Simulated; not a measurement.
# LiC+ (singlet): trial inputs and their diagnosis at distance C1–Li2 = 2.566 Å

2 inputs are run for LiC+ (singlet) as typed; the log has to tell whether the result can be used and what must change.

The runs use an electronic-structure code, Gaussian basis; the settings change from run to run.

43 further runs of the same task are left out: 19 for a known fault of the program, 12 that didn't finish, 12 set aside as unsound or not needed. Runs told in other sessions of the task aren't counted.

## 1. The geometry

The geometry derives from a PBE0/def2-TZVP stationary point (not a proven minimum). One bond is set to the value named and the two fragments are kept rigid.

2 atoms, charge 1, spin multiplicity 1.

Atoms are counted from 1 here; the program's logs count them from 0.

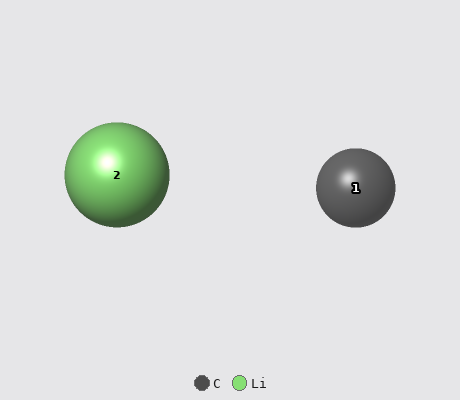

The structure; carbon dark grey, lithium green; atoms are numbered from 1 in the order of the file.

Coordinates:

```xyz
2
CLi
C     0.00000    0.00000    0.00000
Li    0.00000    0.00000    2.56600
```

## 2. Attempt 1

Contents of in.yaml:

```yaml
crystal:
  periodic: [false, false, false]
  atoms:
    - {symbol: C, position_ang: [0.000000, 0.000000, 0.000000]}
    - {symbol: Li, position_ang: [0.000000, 0.000000, 2.566000]}
basis:
  gaussian: {orbitals: def2-SVPD}
total_charge: 1
correlation: {method: fic_mrcisd_q, electrons: all, active_space: {window: {electrons: 2, orbitals: 2}}}
accuracy: high
magnetization: {spin_polarized: true, initial_magnetization: 0}
```

Launch:

```bash
$ dft run in.yaml --threads 1 --pin off --events-out ev --progress --plain --max-ram 2393MiB
```

The program printed:

```text
Error: invalid value for `correlation.active_space`: it starts from restricted Hartree–Fock orbitals; set hamiltonian.xc: hf without magnetization.spin_polarized
```

Run time: 0.03 s. Hardware: 1 thread of Arm Neoverse V1, shared host.

Diagnosis: The run was refused. An active space is asked on unrestricted orbitals. Fix: drop spin_polarized: true.

## 3. Attempt 2

Contents of in.yaml:

```yaml
crystal:
  periodic: [false, false, false]
  atoms:
    - {symbol: C, position_ang: [0.000000, 0.000000, 0.000000]}
    - {symbol: Li, position_ang: [0.000000, 0.000000, 2.566000]}
basis:
  gaussian: {orbitals: aug-cc-pVTZ}
total_charge: 1
magnetization: {spin_polarized: false}
correlation: {method: ccsdtq, electrons: all}
```

Launched as before.

The program printed:

```text
Functional definition: HF
  name "HF"
  cite "Fock, Z. Phys. 61, 126 (1930) doi:10.1007/BF01340294"
  parent pbe
  exchange = exact_x
  correlation = 0
979 factors; integrals over basis functions are off by at most 1.6e-7 eV
mean field evaluation 1: about -1220.6811 eV, gradient 1.2e1 eV
mean field evaluation 2: about -1220.6810 eV, gradient 1.2e1 eV
mean field evaluation 4: about -1221.0801 eV, gradient 4.1e-1 eV
mean field evaluation 8: about -1221.0811 eV, gradient 1.6e-4 eV
mean field evaluation 16: about -1216.1420 eV, gradient 2.3e1 eV
mean field evaluation 32: about -1221.0811 eV, gradient 8.9e-2 eV
mean field evaluation 64: about -1220.0039 eV, gradient 1.8e-3 eV
mean field evaluation 96: about -1220.0039 eV, gradient 3.0e-4 eV
mean field -1221.08113409 eV, -44.8739039993 hartree, gradient 8.4e-7 eV, S^2 0.000000; 5 other end points of the search recorded, 0 dependent functions left out; unrestricted orbitals would lower it
determinant -1221.08113409 eV, -44.8739039993 hartree, with singles and doubles -1224.98621365 eV, -45.0174130262 hartree
determinant -1220.00390058 eV, -44.8343163979 hartree, with singles and doubles -1224.03496451 eV, -44.9824552649 hartree
unrestricted determinant -1222.42374708 eV, -44.9232441167 hartree, S^2 0.9959
reference -1221.08113409 eV, -44.8739039993 hartree; 4, 4 occupied and 88, 88 virtual orbitals, 979 factors
Error: with its amplitudes the run needs 12.11 GiB of memory by its plan, which may be too low or too high, and 2.33 GiB are given
refused for memory
```

Wall time 2 s (1 thread of Arm Neoverse V1, shared host).

**Diagnosis.** The run was refused for memory. The method is too large for the memory allowed. To mend it, freeze cores, shrink the basis or take a lower level.

## 4. Summary

| attempt | level | ended | cause | time |
| --- | --- | --- | --- | --- |
| 1 | MRCISD+Q(2,2)/def2-SVPD | refused | an active space is asked on unrestricted orbitals | 0.03 s |
| 2 | CCSDTQ on RHF/aug-cc-pVTZ | out of memory | the method is too large for the memory allowed | 2 s |

1 refused, 1 out of memory.
